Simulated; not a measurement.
**BGe₂ (sextet): correlated methods under varied settings**

Aim: run BGe₂ (sextet) at one geometry under a spread of methods and options, and see what each costs and gives.

Method: the settings change from run to run; program: unnamed code, Gaussian basis.

25 further runs of the same task are left out: 1 for a known fault of the program, 14 that didn't finish, 10 set aside as unsound or not needed. Runs told in other sessions of the task aren't counted.

## (1) The geometry

The geometry is a PBE0/def2-TZVP stationary point (not a proven minimum) of the parent state, kept for this charge and spin. No spin-orbit coupling is included. The filled d shell of Ge may be among the frozen orbitals whatever the setting's name suggests.

3 atoms, charge 0, spin multiplicity 6.

Atoms are counted from 1 here; the program's logs count them from 0.

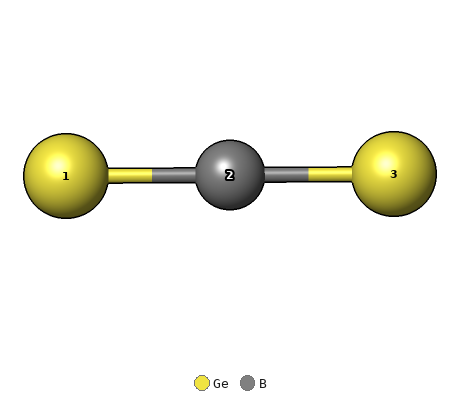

The structure; germanium yellow, boron grey; atoms are numbered from 1 in the order of the file.

## (2) BCCD on UHF/cc-pVDZ

Input file in.yaml:

```yaml
crystal:
  periodic: [false, false, false]
  atoms:
    - {symbol: Ge, position_ang: [0.000000, 0.000000, 2.025400]}
    - {symbol: B, position_ang: [0.000000, 0.000000, 0.000000]}
    - {symbol: Ge, position_ang: [0.000000, 0.000000, -2.025400]}
basis:
  gaussian: {orbitals: cc-pVDZ}
magnetization: {spin_polarized: true, initial_magnetization: 5}
correlation: {method: bccd, electrons: outside_noble_gas}
scf: {omitted_lower_state_checks: [cluster_reference]}
output: {forces: true}
```

Started as:

```
dft run in.yaml --threads 1 --pin off --events-out ev --progress --plain --max-ram 2393MiB
```

The log of the run:

```text
Functional definition: HF
  name "HF"
  cite "Fock, Z. Phys. 61, 126 (1930) doi:10.1007/BF01340294"
  parent pbe
  exchange = exact_x
  correlation = 0
these checks for a lower state are left out or cut short: cluster_reference
791 factors; integrals over basis functions are off by at most 8.9e-4 eV
mean field evaluation 1: about -113612.5352 eV, gradient 6.0e0 eV
mean field evaluation 2: about -113612.5771 eV, gradient 6.0e0 eV
mean field evaluation 4: about -113613.0809 eV, gradient 1.0e0 eV
mean field evaluation 8: about -113613.0941 eV, gradient 5.6e-3 eV
mean field evaluation 16: about -113613.0941 eV, gradient 5.4e-4 eV
mean field evaluation 32: about -113613.1376 eV, gradient 1.7e0 eV
mean field evaluation 64: about -113613.1902 eV, gradient 6.5e-1 eV
mean field -113613.23468178 eV, -4175.2093647390 hartree, gradient 5.5e-6 eV, S^2 8.763571; 10 other end points of the search recorded, 0 dependent functions left out
29 core orbitals not correlated: weight in the atoms' cores, before any rotation towards them, 0.999 or more for the frozen orbitals, at most 0.000 for the correlated occupied ones
reference -113613.23468178 eV, -4175.2093647390 hartree; 8, 3 occupied and 31, 36 virtual orbitals, 791 factors
second order -4.53880396 eV of doubles, -0.00000000 eV of singles
cycle   1  -5.20541993 eV  change   -6.7e-1 eV  update   1.0e-1
cycle   2  -5.49512085 eV  change   -2.9e-1 eV  update   5.2e-2
cycle   3  -5.58377990 eV  change   -8.9e-2 eV  update   4.6e-2
cycle   4  -5.63796057 eV  change   -5.4e-2 eV  update   3.6e-2
cycle   5  -5.73828798 eV  change   -1.0e-1 eV  update   2.9e-2
cycle   6  -5.71535891 eV  change    2.3e-2 eV  update   2.3e-2
cycle   7  -5.78409209 eV  change   -6.9e-2 eV  update   1.7e-2
cycle   8  -5.70818711 eV  change    7.6e-2 eV  update   1.4e-2
cycle   9  -5.71378702 eV  change   -5.6e-3 eV  update   5.3e-3
cycle  10  -5.70810860 eV  change    5.7e-3 eV  update   3.3e-3
cycle  11  -5.69194130 eV  change    1.6e-2 eV  update   1.8e-3
cycle  12  -5.69632603 eV  change   -4.4e-3 eV  update   4.5e-4
cycle  13  -5.69638039 eV  change   -5.4e-5 eV  update   3.1e-4
cycle  14  -5.69454506 eV  change    1.8e-3 eV  update   2.2e-4
cycle  15  -5.69479750 eV  change   -2.5e-4 eV  update   4.8e-5
cycle  16  -5.69482643 eV  change   -2.9e-5 eV  update   1.1e-5
cycle  17  -5.69482124 eV  change    5.2e-6 eV  update   4.6e-6
cycle  18  -5.69482325 eV  change   -2.0e-6 eV  update   1.9e-6
cycle  19  -5.69482364 eV  change   -3.9e-7 eV  update   1.0e-6
cycle  20  -5.69482376 eV  change   -1.2e-7 eV  update   4.8e-7
cycle  21  -5.69482323 eV  change    5.3e-7 eV  update   2.5e-7
WARN: the results are in doubt because among natural orbitals full CI differs from the method by -0.128 eV
the calculation of the forces begins
WARN: the results are in doubt because the forces break the atoms' symmetry
Total energy: -113618.92950501 eV, -4175.4186456327 hartree
Atom 0 at     0.000000     0.000000     2.025400 Å, force     0.000000     0.000000     0.637284 eV/Å
Atom 1 at     0.000000     0.000000     0.000000 Å, force    -0.000000    -0.000000    -0.026528 eV/Å
Atom 2 at     0.000000     0.000000    -2.025400 Å, force     0.000000     0.000000    -0.610755 eV/Å
Dipole moment:    -0.000000     0.000000     0.003161 e Å
In doubt: the forces break the atoms' symmetry
In doubt: among natural orbitals full CI differs from the method by -0.128 eV
Checks for a lower state left out: cluster_reference
```

Run time: 16 s. Hardware: 1 thread of Intel Xeon Platinum 8488C, shared host.

From the report: ⟨S²⟩ of the determinant 8.764 (pure sextet: 8.75); correlation -5.6948 eV; largest double amplitude 0.12. Mind the lines of doubt at the end of the log.

## (3) CASSCF(5,7)/STO-3G

Input file in.yaml:

```yaml
crystal:
  periodic: [false, false, false]
  atoms:
    - {symbol: Ge, position_ang: [0.000000, 0.000000, 2.025400]}
    - {symbol: B, position_ang: [0.000000, 0.000000, 0.000000]}
    - {symbol: Ge, position_ang: [0.000000, 0.000000, -2.025400]}
basis:
  gaussian: {orbitals: STO-3G}
magnetization: {spin_polarized: false, initial_magnetization: 5}
correlation: {active_space: {window: {electrons: 5, orbitals: 7}}}
output: {forces: true}
```

The command is unchanged.

The log of the run:

```text
Functional definition: HF
  name "HF"
  cite "Fock, Z. Phys. 61, 126 (1930) doi:10.1007/BF01340294"
  parent pbe
  exchange = exact_x
  correlation = 0
408 factors; integrals over basis functions are off by at most 3.6e-5 eV
mean field evaluation 1: about -112317.0648 eV, gradient 1.0e1 eV
mean field evaluation 2: about -112317.0784 eV, gradient 1.0e1 eV
mean field evaluation 4: about -112317.8816 eV, gradient 1.3e0 eV
mean field evaluation 8: about -112317.9033 eV, gradient 3.8e-3 eV
mean field evaluation 16: about -112317.9033 eV, gradient 4.6e-5 eV
mean field evaluation 32: about -112317.9033 eV, gradient 3.1e-2 eV
mean field evaluation 64: about -112318.1247 eV, gradient 4.1e-1 eV
mean field -112318.12762991 eV, -4127.6150584379 hartree, gradient 2.1e-6 eV, S^2 8.750000; 8 other end points of the search recorded, 0 dependent functions left out
reference -112318.12762991 eV, -4127.6150584379 hartree; 37, 32 occupied and 4, 9 virtual orbitals, 408 factors
state -112318.67047258 eV, -4127.6350075379 hartree
the calculation of the forces begins
WARN: the results are in doubt because the forces break the atoms' symmetry
Total energy: -112318.67047258 eV, -4127.6350075379 hartree
Atom 0 at     0.000000     0.000000     2.025400 Å, force    -0.000000    -0.000000    -1.494894 eV/Å
Atom 1 at     0.000000     0.000000     0.000000 Å, force     0.000000     0.000000    -2.612327 eV/Å
Atom 2 at     0.000000     0.000000    -2.025400 Å, force    -0.000000    -0.000000     4.107221 eV/Å
Dipole moment:     0.000000    -0.000000     0.383882 e Å
In doubt: the forces break the atoms' symmetry
```

Wall time 5.5 s (1 thread of Intel Xeon Platinum 8488C, shared host).

From the report: 21 determinants; active occupations 1.00, 1.00, 1.00, 0.95, 0.95, 0.05, 0.05. Mind the lines of doubt at the end of the log.

## (4) CASSCF(5,10)/cc-pVDZ

Edit in.yaml of step 3 so:

```diff
@@ -7,5 +7,6 @@
 basis:
-  gaussian: {orbitals: STO-3G}
+  gaussian: {orbitals: cc-pVDZ, point_charges: [{charge: 1.00, position_ang: [3.634, 0.857, 0.475]}]}
 magnetization: {spin_polarized: false, initial_magnetization: 5}
-correlation: {active_space: {window: {electrons: 5, orbitals: 7}}}
+hamiltonian: {pseudopotentials: {relativity: none}}
+correlation: {active_space: {window: {electrons: 5, orbitals: 10}}}
 output: {forces: true}
```

The command is unchanged.

The log of the run:

```text
Functional definition: HF
  name "HF"
  cite "Fock, Z. Phys. 61, 126 (1930) doi:10.1007/BF01340294"
  parent pbe
  exchange = exact_x
  correlation = 0
791 factors; integrals over basis functions are off by at most 8.9e-4 eV
mean field evaluation 1: about -113612.6497 eV, gradient 6.7e0 eV
mean field evaluation 2: about -113612.6912 eV, gradient 6.8e0 eV
mean field evaluation 4: about -113613.1645 eV, gradient 1.5e0 eV
mean field evaluation 8: about -113613.1841 eV, gradient 6.8e-2 eV
mean field evaluation 16: about -113613.2375 eV, gradient 1.8e0 eV
mean field evaluation 32: about -113613.2897 eV, gradient 5.9e-1 eV
mean field evaluation 64: about -113613.2965 eV, gradient 1.3e-5 eV
mean field -113613.31410337 eV, -4175.2122834287 hartree, gradient 2.7e-6 eV, S^2 8.750000; 10 other end points of the search recorded, 0 dependent functions left out
reference -113613.31410337 eV, -4175.2122834287 hartree; 37, 32 occupied and 31, 36 virtual orbitals, 791 factors
state -113613.84362914 eV, -4175.2317431419 hartree
the calculation of the forces begins
Total energy: -113613.84362914 eV, -4175.2317431419 hartree
Atom 0 at     0.000000     0.000000     2.025400 Å, force     0.075712     0.017855    -0.293362 eV/Å
Atom 1 at     0.000000     0.000000     0.000000 Å, force     0.121800     0.028724     1.108414 eV/Å
Atom 2 at     0.000000     0.000000    -2.025400 Å, force    -0.023912    -0.005639    -0.847886 eV/Å
Dipole moment:    -0.342333    -0.080732    -0.346466 e Å
```

Run time: 43 s. Hardware: 1 thread of Intel Xeon Platinum 8488C, shared host.

From the report: 252 determinants; active occupations 0.99, 0.99, 0.99, 0.97, 0.97, 0.03, 0.03, 0.01, 0.00, 0.00.

## (5) CCSDT on UHF/6-31G

Input file in.yaml:

```yaml
crystal:
  periodic: [false, false, false]
  atoms:
    - {symbol: Ge, position_ang: [0.000000, 0.000000, 2.025400]}
    - {symbol: B, position_ang: [0.000000, 0.000000, 0.000000]}
    - {symbol: Ge, position_ang: [0.000000, 0.000000, -2.025400]}
basis:
  gaussian: {orbitals: 6-31G}
magnetization: {spin_polarized: true, initial_magnetization: 5}
hamiltonian: {pseudopotentials: {relativity: scalar}}
correlation: {method: ccsdt, electrons: outside_noble_gas, diis_vectors: 2}
output: {forces: true}
```

Launched as before.

The log of the run:

```text
Functional definition: HF
  name "HF"
  cite "Fock, Z. Phys. 61, 126 (1930) doi:10.1007/BF01340294"
  parent pbe
  exchange = exact_x
  correlation = 0
1061 factors; integrals over basis functions are off by at most 6.5e-8 eV
mean field evaluation 1: about -114541.3967 eV, gradient 8.3e0 eV
mean field evaluation 2: about -114541.4599 eV, gradient 8.3e0 eV
mean field evaluation 4: about -114542.0224 eV, gradient 1.4e0 eV
mean field evaluation 8: about -114542.0508 eV, gradient 1.2e-1 eV
mean field evaluation 16: about -114542.0515 eV, gradient 4.0e-4 eV
mean field evaluation 32: about -114542.1482 eV, gradient 1.8e-2 eV
mean field evaluation 64: about -114542.0515 eV, gradient 5.1e-5 eV
mean field evaluation 96: about -114542.1467 eV, gradient 1.1e-1 eV
mean field evaluation 128: about -114539.6100 eV, gradient 5.1e0 eV
mean field evaluation 160: about -114540.5542 eV, gradient 9.0e-2 eV
mean field evaluation 192: about -114540.0971 eV, gradient 9.7e-4 eV
mean field evaluation 224: about -114537.1262 eV, gradient 4.7e0 eV
mean field evaluation 256: about -114536.8581 eV, gradient 2.9e0 eV
mean field evaluation 288: about -114539.9800 eV, gradient 1.6e-2 eV
mean field evaluation 320: about -114540.5547 eV, gradient 1.6e-2 eV
mean field evaluation 352: about -114539.1407 eV, gradient 6.6e-2 eV
mean field evaluation 384: about -114540.5523 eV, gradient 2.2e-1 eV
mean field evaluation 416: about -114539.6763 eV, gradient 1.2e-2 eV
mean field evaluation 448: about -114539.6021 eV, gradient 2.6e-1 eV
mean field -114542.14820252 eV, -4209.3463069860 hartree, gradient 2.3e-6 eV, S^2 8.759719; 16 other end points of the search recorded, 0 dependent functions left out
determinant -114542.14820252 eV, -4209.3463069860 hartree, with singles and doubles -114545.68885231 eV, -4209.4764234660 hartree
determinant -114542.05154308 eV, -4209.3427548172 hartree, with singles and doubles -114545.76604013 eV, -4209.4792600661 hartree
determinant -114540.55466704 eV, -4209.2877456374 hartree, with singles and doubles -114543.88544968 eV, -4209.4101496414 hartree
determinant -114540.09713745 eV, -4209.2709317350 hartree, with singles and doubles -114543.29066754 eV, -4209.3882918012 hartree
determinant -114539.97996551 eV, -4209.2666257457 hartree, with singles and doubles -114543.36350241 eV, -4209.3909684332 hartree
determinant -114539.67630799 eV, -4209.2554665376 hartree, with singles and doubles -114543.98163943 eV, -4209.4136845496 hartree
determinant -114539.14089754 eV, -4209.2357905663 hartree, with singles and doubles -114543.47778707 eV, -4209.3951683171 hartree
determinant -114542.14820252 eV, -4209.3463069860 hartree, with singles and doubles -114545.72410331 eV, -4209.4777189161 hartree
determinant -114542.05154308 eV, -4209.3427548172 hartree, with singles and doubles -114545.76403158 eV, -4209.4791862532 hartree
29 core orbitals not correlated: weight in the atoms' cores, before any rotation towards them, 0.997 or more for the frozen orbitals, at most 0.001 for the correlated occupied ones
reference -114542.05154308 eV, -4209.3427548172 hartree; 8, 3 occupied and 30, 35 virtual orbitals, 1061 factors
second order -2.98677478 eV of doubles, -0.00000000 eV of singles
cycle   1  -3.40381858 eV  change   -4.2e-1 eV  update   1.1e-1
cycle   2  -3.74167678 eV  change   -3.4e-1 eV  update   5.8e-2
cycle   3  -3.96925851 eV  change   -2.3e-1 eV  update   3.4e-2
cycle   4  -3.97929202 eV  change   -1.0e-2 eV  update   1.2e-2
cycle   5  -3.98026631 eV  change   -9.7e-4 eV  update   6.8e-3
cycle   6  -3.98064403 eV  change   -3.8e-4 eV  update   2.7e-3
cycle   7  -3.97781606 eV  change    2.8e-3 eV  update   1.5e-3
cycle   8  -3.97665125 eV  change    1.2e-3 eV  update   9.1e-4
cycle   9  -3.97575671 eV  change    8.9e-4 eV  update   4.7e-4
cycle  10  -3.97551706 eV  change    2.4e-4 eV  update   2.9e-4
cycle  11  -3.97509056 eV  change    4.3e-4 eV  update   1.6e-4
cycle  12  -3.97508057 eV  change    1.0e-5 eV  update   8.7e-5
cycle  13  -3.97501951 eV  change    6.1e-5 eV  update   5.6e-5
cycle  14  -3.97500407 eV  change    1.5e-5 eV  update   3.6e-5
cycle  15  -3.97499131 eV  change    1.3e-5 eV  update   2.1e-5
cycle  16  -3.97499857 eV  change   -7.3e-6 eV  update   1.4e-5
cycle  17  -3.97499551 eV  change    3.1e-6 eV  update   8.3e-6
cycle  18  -3.97499883 eV  change   -3.3e-6 eV  update   4.7e-6
cycle  19  -3.97500083 eV  change   -2.0e-6 eV  update   3.1e-6
cycle  20  -3.97500338 eV  change   -2.5e-6 eV  update   1.7e-6
cycle  21  -3.97500374 eV  change   -3.7e-7 eV  update   1.1e-6
cycle  22  -3.97500505 eV  change   -1.3e-6 eV  update   7.6e-7
cycle  23  -3.97500548 eV  change   -4.3e-7 eV  update   4.9e-7
the calculation of the forces begins
Total energy: -114546.02654856 eV, -4209.4888335742 hartree
Relativity: scalar
Atom 0 at     0.000000     0.000000     2.025400 Å, force     0.000000    -0.000000     0.795390 eV/Å
Atom 1 at     0.000000     0.000000     0.000000 Å, force     0.000000     0.000000     0.000000 eV/Å
Atom 2 at     0.000000     0.000000    -2.025400 Å, force    -0.000000     0.000000    -0.795390 eV/Å
Dipole moment:    -0.000000     0.000000    -0.000000 e Å
```

It took 1.8 min on 1 thread of Intel Xeon Platinum 8488C, shared host; peak memory 1.1 GiB.

From the report: ⟨S²⟩ of the determinant 8.762 (pure sextet: 8.75); correlation -3.9750 eV; T1 0.029; largest double amplitude 0.17.

## (6) All runs side by side

 † marks a result that the program doubts.

```tsv
level	correlated	functions	energy (eV)	time
BCCD on UHF/cc-pVDZ †	outside noble gas	68	-113618.9295	16 s
CASSCF(5,7)/STO-3G †		41	-112318.6705	5.5 s
CASSCF(5,10)/cc-pVDZ (beside a point charge)		68	-113613.8436	43 s
CCSDT on UHF/6-31G (relativity set)	outside noble gas	67	-114546.0265	1.8 min
```

## (7) Outcome

| quantity | value |
| --- | --- |
| runs | 4 |
| quickest | CASSCF(5,7)/STO-3G †, 5.5 s |
| slowest | CCSDT on UHF/6-31G (relativity set), 1.8 min |

In words: Total energies in different bases, with other cores or another treatment of relativity can't be set against each other. «valence» and «outside noble gas» are the program's key words; the logs give how many orbitals each freezes, and for Ga to Kr the 3d shell needn't follow the word's plain sense. CCSDT on UHF/6-31G (relativity set) took 20 times as long as CASSCF(5,7)/STO-3G †; the jobs differ in more than the method.
